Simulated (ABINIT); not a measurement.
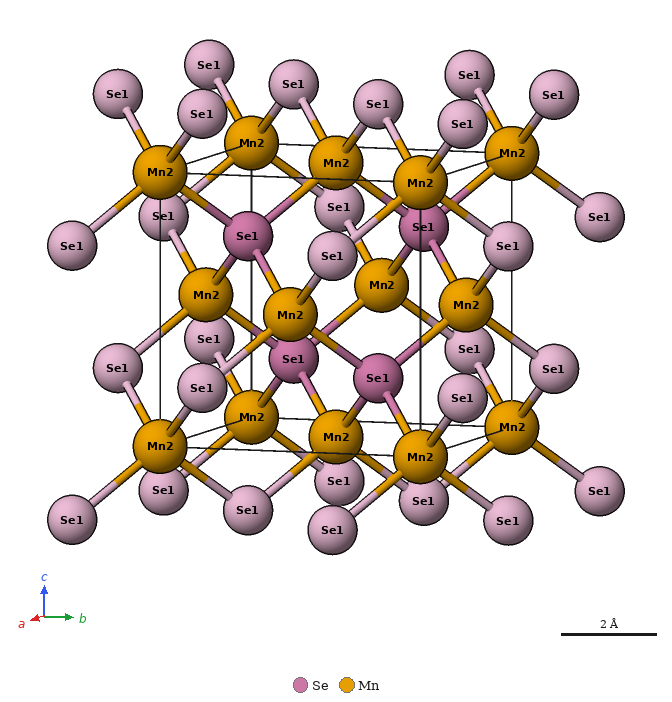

Fig. 1: The structure (ball-and-stick view of the cell 4 times as large as that of the calculation, set on its symmetry axes, seen slightly off an axis; neighbours outside the cell are drawn fainter; atoms are numbered from 1 in the order of the input). An atom can appear more than once, as a periodic image.

## Run report: MnSe, phonon calculation (part 1 of 3)

System: MnSe (F-43m, 2 atoms in the cell).
Method: Kohn-Sham DFT of a periodic cell, PBEsol, PseudoDojo NC SR PBEsol v0.4.1 standard, spin-polarised (ABINIT 10.8.3).

The structure derives from an entry of the Crystallography Open Database.

## Log
```
.Version 10.8.3 of ABINIT
 DATASET    1 : space group F-4 3 m (#216); Bravais cF (face-center cubic)
================================================================================
 Values of the parameters that define the memory need for DATASET  1.
     intxc =       0    ionmov =       0      iscf =       7    lmnmax =       6
     lnmax =       6     mgfft =      48  mpssoang =       3    mqgrid =    3001
     natom =       2  nloc_mem =       1    nspden =       2   nspinor =       1
    nsppol =       2      nsym =      24    n1xccc =    2501    ntypat =       2
    occopt =       3   xclevel =       2
       mpw =        4351          nfft =      110592          nkpt =          10
================================================================================
================================================================================

 DATASET    2 : space group F-4 3 m (#216); Bravais cF (face-center cubic)
================================================================================
 Values of the parameters that define the memory need for DATASET  2 (RF).
     intxc =       0      iscf =       7    lmnmax =       6     lnmax =       6
     mgfft =      48  mpssoang =       3    mqgrid =    3001     natom =       2
  nloc_mem =       1    nspden =       2   nspinor =       1    nsppol =       2
      nsym =      24    n1xccc =    2501    ntypat =       2    occopt =       3
   xclevel =       2
      nfft =      110592          nkpt =         128
================================================================================
================================================================================

--------------------------------------------------------------------------------
------------- Echo of variables that govern the present computation ------------
--------------------------------------------------------------------------------
 -outvars: echo values of preprocessed input variables --------
            acell      7.7769060755E+00  7.7769060755E+00  7.7769060755E+00 Bohr
              amu      7.89600000E+01  5.49380500E+01
             ecut      4.20000000E+01 Hartree
           getwfk1          0
           getwfk2          1
              ixc     -116133
           jdtset        1    2
                       outvar_i_n : Printing only first  50 k-points.
           kptopt1          1
           kptopt2          2
         kptrlatt        4   -4    4     -4    4    4     -4   -4    4
          kptrlen      4.39928242E+01
            natom           2
            nband1         25
            nband2         25
           nbdbuf1          4
           nbdbuf2          2
           ndtset           2
            ngfft          48      48      48
             nkpt1         10
             nkpt2        128
            nline1          6
            nline2          4
             nqpt1          0
             nqpt2          1
           nspden           2
           nsppol           2
            nstep          80
             nsym          24
           ntypat           2
                       prtocc : prtvol=0, do not print more k-points.
                       1.000000  1.000000  1.000000  1.000000  1.000000  1.000000
                       1.000000  1.000000  1.000000  1.000000  1.000000  1.000000
                       1.000000  1.000000  1.000000  1.000000  0.000000  0.000000
                       0.000000  0.000000  0.000000  0.000000  0.000000  0.000000
                       0.000000
                       1.000000  1.000000  1.000000  1.000000  1.000000  1.000000
                       1.000000  1.000000  1.000000  1.000000  1.000000  1.000000
                       1.000000  1.000000  1.000000  1.000000  0.000000  0.000000
                       0.000000  0.000000  0.000000  0.000000  0.000000  0.000000
                       0.000000
                       1.000000  1.000000  1.000000  1.000000  1.000000  1.000000
                       1.000000  1.000000  1.000000  1.000000  1.000000  1.000000
                       1.000000  1.000000  1.000000  1.000000  0.000000  0.000000
                       0.000000  0.000000  0.000000  0.000000  0.000000  0.000000
                       0.000000
                       1.000000  1.000000  1.000000  1.000000  1.000000  1.000000
                       1.000000  1.000000  1.000000  1.000000  1.000000  1.000000
                       1.000000  1.000000  1.000000  1.000000  0.000000  0.000000
                       0.000000  0.000000  0.000000  0.000000  0.000000  0.000000
                       0.000000
                       1.000000  1.000000  1.000000  1.000000  1.000000  1.000000
                       1.000000  1.000000  1.000000  1.000000  1.000000  1.000000
                       1.000000  1.000000  1.000000  1.000000  0.000000  0.000000
                       0.000000  0.000000  0.000000  0.000000  0.000000  0.000000
                       0.000000
                       1.000000  1.000000  1.000000  1.000000  1.000000  1.000000
                       1.000000  1.000000  1.000000  1.000000  1.000000  1.000000
                       1.000000  1.000000  1.000000  1.000000  0.000000  0.000000
                       0.000000  0.000000  0.000000  0.000000  0.000000  0.000000
                       0.000000
                       1.000000  1.000000  1.000000  1.000000  1.000000  1.000000
                       1.000000  1.000000  1.000000  1.000000  1.000000  1.000000
                       1.000000  1.000000  1.000000  1.000000  0.000000  0.000000
                       0.000000  0.000000  0.000000  0.000000  0.000000  0.000000
                       0.000000
                       1.000000  1.000000  1.000000  1.000000  1.000000  1.000000
                       1.000000  1.000000  1.000000  1.000000  1.000000  1.000000
                       1.000000  1.000000  1.000000  1.000000  0.000000  0.000000
                       0.000000  0.000000  0.000000  0.000000  0.000000  0.000000
                       0.000000
                       1.000000  1.000000  1.000000  1.000000  1.000000  1.000000
                       1.000000  1.000000  1.000000  1.000000  1.000000  1.000000
                       1.000000  1.000000  1.000000  1.000000  0.000000  0.000000
                       0.000000  0.000000  0.000000  0.000000  0.000000  0.000000
                       0.000000
                       1.000000  1.000000  1.000000  1.000000  1.000000  1.000000
                       1.000000  1.000000  1.000000  1.000000  1.000000  1.000000
                       1.000000  1.000000  1.000000  1.000000  0.000000  0.000000
                       0.000000  0.000000  0.000000  0.000000  0.000000  0.000000
                       0.000000
                       1.000000  1.000000  1.000000  1.000000  1.000000  1.000000
                       1.000000  1.000000  1.000000  1.000000  1.000000  1.000000
                       1.000000  1.000000  1.000000  1.000000  0.000000  0.000000
                       0.000000  0.000000  0.000000  0.000000  0.000000  0.000000
                       0.000000
                       1.000000  1.000000  1.000000  1.000000  1.000000  1.000000
                       1.000000  1.000000  1.000000  1.000000  1.000000  1.000000
                       1.000000  1.000000  1.000000  1.000000  0.000000  0.000000
                       0.000000  0.000000  0.000000  0.000000  0.000000  0.000000
                       0.000000
                       1.000000  1.000000  1.000000  1.000000  1.000000  1.000000
                       1.000000  1.000000  1.000000  1.000000  1.000000  1.000000
                       1.000000  1.000000  1.000000  1.000000  0.000000  0.000000
                       0.000000  0.000000  0.000000  0.000000  0.000000  0.000000
                       0.000000
                       1.000000  1.000000  1.000000  1.000000  1.000000  1.000000
                       1.000000  1.000000  1.000000  1.000000  1.000000  1.000000
                       1.000000  1.000000  1.000000  1.000000  0.000000  0.000000
                       0.000000  0.000000  0.000000  0.000000  0.000000  0.000000
                       0.000000
                       1.000000  1.000000  1.000000  1.000000  1.000000  1.000000
                       1.000000  1.000000  1.000000  1.000000  1.000000  1.000000
                       1.000000  1.000000  1.000000  1.000000  0.000000  0.000000
                       0.000000  0.000000  0.000000  0.000000  0.000000  0.000000
                       0.000000
                       1.000000  1.000000  1.000000  1.000000  1.000000  1.000000
                       1.000000  1.000000  1.000000  1.000000  1.000000  1.000000
                       1.000000  1.000000  1.000000  1.000000  0.000000  0.000000
                       0.000000  0.000000  0.000000  0.000000  0.000000  0.000000
                       0.000000
                       1.000000  1.000000  1.000000  1.000000  1.000000  1.000000
                       1.000000  1.000000  1.000000  1.000000  1.000000  1.000000
                       1.000000  1.000000  1.000000  1.000000  0.000000  0.000000
                       0.000000  0.000000  0.000000  0.000000  0.000000  0.000000
                       0.000000
                       1.000000  1.000000  1.000000  1.000000  1.000000  1.000000
                       1.000000  1.000000  1.000000  1.000000  1.000000  1.000000
                       1.000000  1.000000  1.000000  1.000000  0.000000  0.000000
                       0.000000  0.000000  0.000000  0.000000  0.000000  0.000000
                       0.000000
                       1.000000  1.000000  1.000000  1.000000  1.000000  1.000000
                       1.000000  1.000000  1.000000  1.000000  1.000000  1.000000
                       1.000000  1.000000  1.000000  1.000000  0.000000  0.000000
                       0.000000  0.000000  0.000000  0.000000  0.000000  0.000000
                       0.000000
                       1.000000  1.000000  1.000000  1.000000  1.000000  1.000000
                       1.000000  1.000000  1.000000  1.000000  1.000000  1.000000
                       1.000000  1.000000  1.000000  1.000000  0.000000  0.000000
                       0.000000  0.000000  0.000000  0.000000  0.000000  0.000000
                       0.000000
                       1.000000  1.000000  1.000000  1.000000  1.000000  1.000000
                       1.000000  1.000000  1.000000  1.000000  1.000000  1.000000
                       1.000000  1.000000  1.000000  1.000000  0.000000  0.000000
                       0.000000  0.000000  0.000000  0.000000  0.000000  0.000000
                       0.000000
                       1.000000  1.000000  1.000000  1.000000  1.000000  1.000000
                       1.000000  1.000000  1.000000  1.000000  1.000000  1.000000
                       1.000000  1.000000  1.000000  1.000000  0.000000  0.000000
                       0.000000  0.000000  0.000000  0.000000  0.000000  0.000000
                       0.000000
                       1.000000  1.000000  1.000000  1.000000  1.000000  1.000000
                       1.000000  1.000000  1.000000  1.000000  1.000000  1.000000
                       1.000000  1.000000  1.000000  1.000000  0.000000  0.000000
                       0.000000  0.000000  0.000000  0.000000  0.000000  0.000000
                       0.000000
                       1.000000  1.000000  1.000000  1.000000  1.000000  1.000000
                       1.000000  1.000000  1.000000  1.000000  1.000000  1.000000
                       1.000000  1.000000  1.000000  1.000000  0.000000  0.000000
                       0.000000  0.000000  0.000000  0.000000  0.000000  0.000000
                       0.000000
                       1.000000  1.000000  1.000000  1.000000  1.000000  1.000000
                       1.000000  1.000000  1.000000  1.000000  1.000000  1.000000
                       1.000000  1.000000  1.000000  1.000000  0.000000  0.000000
                       0.000000  0.000000  0.000000  0.000000  0.000000  0.000000
                       0.000000
                       1.000000  1.000000  1.000000  1.000000  1.000000  1.000000
                       1.000000  1.000000  1.000000  1.000000  1.000000  1.000000
                       1.000000  1.000000  1.000000  1.000000  0.000000  0.000000
                       0.000000  0.000000  0.000000  0.000000  0.000000  0.000000
                       0.000000
                       1.000000  1.000000  1.000000  1.000000  1.000000  1.000000
                       1.000000  1.000000  1.000000  1.000000  1.000000  1.000000
                       1.000000  1.000000  1.000000  1.000000  0.000000  0.000000
                       0.000000  0.000000  0.000000  0.000000  0.000000  0.000000
                       0.000000
                       1.000000  1.000000  1.000000  1.000000  1.000000  1.000000
                       1.000000  1.000000  1.000000  1.000000  1.000000  1.000000
                       1.000000  1.000000  1.000000  1.000000  0.000000  0.000000
                       0.000000  0.000000  0.000000  0.000000  0.000000  0.000000
                       0.000000
                       1.000000  1.000000  1.000000  1.000000  1.000000  1.000000
                       1.000000  1.000000  1.000000  1.000000  1.000000  1.000000
                       1.000000  1.000000  1.000000  1.000000  0.000000  0.000000
                       0.000000  0.000000  0.000000  0.000000  0.000000  0.000000
                       0.000000
                       1.000000  1.000000  1.000000  1.000000  1.000000  1.000000
                       1.000000  1.000000  1.000000  1.000000  1.000000  1.000000
                       1.000000  1.000000  1.000000  1.000000  0.000000  0.000000
                       0.000000  0.000000  0.000000  0.000000  0.000000  0.000000
                       0.000000
                       1.000000  1.000000  1.000000  1.000000  1.000000  1.000000
                       1.000000  1.000000  1.000000  1.000000  1.000000  1.000000
                       1.000000  1.000000  1.000000  1.000000  0.000000  0.000000
                       0.000000  0.000000  0.000000  0.000000  0.000000  0.000000
                       0.000000
                       1.000000  1.000000  1.000000  1.000000  1.000000  1.000000
                       1.000000  1.000000  1.000000  1.000000  1.000000  1.000000
                       1.000000  1.000000  1.000000  1.000000  0.000000  0.000000
                       0.000000  0.000000  0.000000  0.000000  0.000000  0.000000
                       0.000000
                       1.000000  1.000000  1.000000  1.000000  1.000000  1.000000
                       1.000000  1.000000  1.000000  1.000000  1.000000  1.000000
                       1.000000  1.000000  1.000000  1.000000  0.000000  0.000000
                       0.000000  0.000000  0.000000  0.000000  0.000000  0.000000
                       0.000000
                       1.000000  1.000000  1.000000  1.000000  1.000000  1.000000
                       1.000000  1.000000  1.000000  1.000000  1.000000  1.000000
                       1.000000  1.000000  1.000000  1.000000  0.000000  0.000000
                       0.000000  0.000000  0.000000  0.000000  0.000000  0.000000
                       0.000000
                       1.000000  1.000000  1.000000  1.000000  1.000000  1.000000
                       1.000000  1.000000  1.000000  1.000000  1.000000  1.000000
                       1.000000  1.000000  1.000000  1.000000  0.000000  0.000000
                       0.000000  0.000000  0.000000  0.000000  0.000000  0.000000
                       0.000000
                       1.000000  1.000000  1.000000  1.000000  1.000000  1.000000
                       1.000000  1.000000  1.000000  1.000000  1.000000  1.000000
                       1.000000  1.000000  1.000000  1.000000  0.000000  0.000000
                       0.000000  0.000000  0.000000  0.000000  0.000000  0.000000
                       0.000000
                       1.000000  1.000000  1.000000  1.000000  1.000000  1.000000
                       1.000000  1.000000  1.000000  1.000000  1.000000  1.000000
                       1.000000  1.000000  1.000000  1.000000  0.000000  0.000000
                       0.000000  0.000000  0.000000  0.000000  0.000000  0.000000
                       0.000000
                       1.000000  1.000000  1.000000  1.000000  1.000000  1.000000
                       1.000000  1.000000  1.000000  1.000000  1.000000  1.000000
                       1.000000  1.000000  1.000000  1.000000  0.000000  0.000000
                       0.000000  0.000000  0.000000  0.000000  0.000000  0.000000
                       0.000000
                       1.000000  1.000000  1.000000  1.000000  1.000000  1.000000
```
